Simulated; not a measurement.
# The crystal structure of BiBr₃

BiBr₃, monoclinic, space group P2₁/c (No. 14), with a = 7.028 Å, b = 12.495 Å, c = 7.225 Å and β = 109.0°. This is the relaxed structure, by PBEsol.

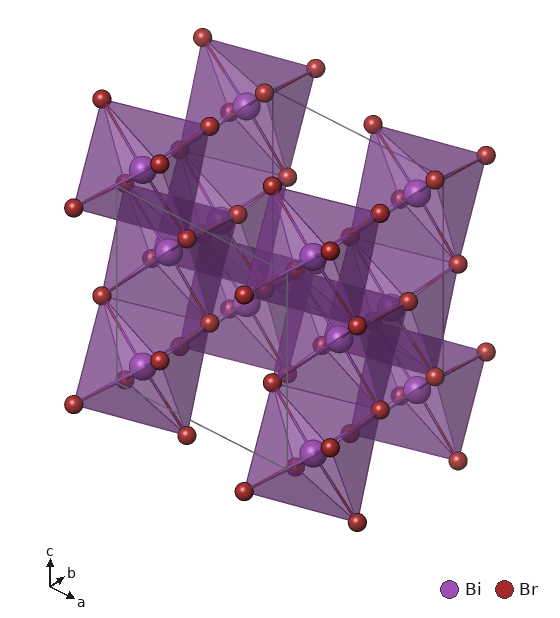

The Bi atoms sit inside the shaded polyhedra. Thin lines mark the conventional cell. Atoms beyond the cell are drawn where they complete the neighbours of those inside.

Each Bi has six Br neighbours, 2.87 Å away, at the corners of an octahedron. The BiBr₆ octahedra share edges with one another. Each Br is bound to two Bi. The bonds drawn link the atoms into layers; none run from one layer to the next.

With 4 formula units in a cell of 600.0 Å³ the density is 4.97 g/cm³. Whether BiBr₃ takes this structure at room conditions isn't tested here.

The run (cell relaxation, PBEsol, BiBr3, 16 atoms, k-mesh 4×2×4, cutoff 420 eV) took 9.2 min on 1 thread of Intel Xeon 6975P-C (Granite Rapids), shared host.
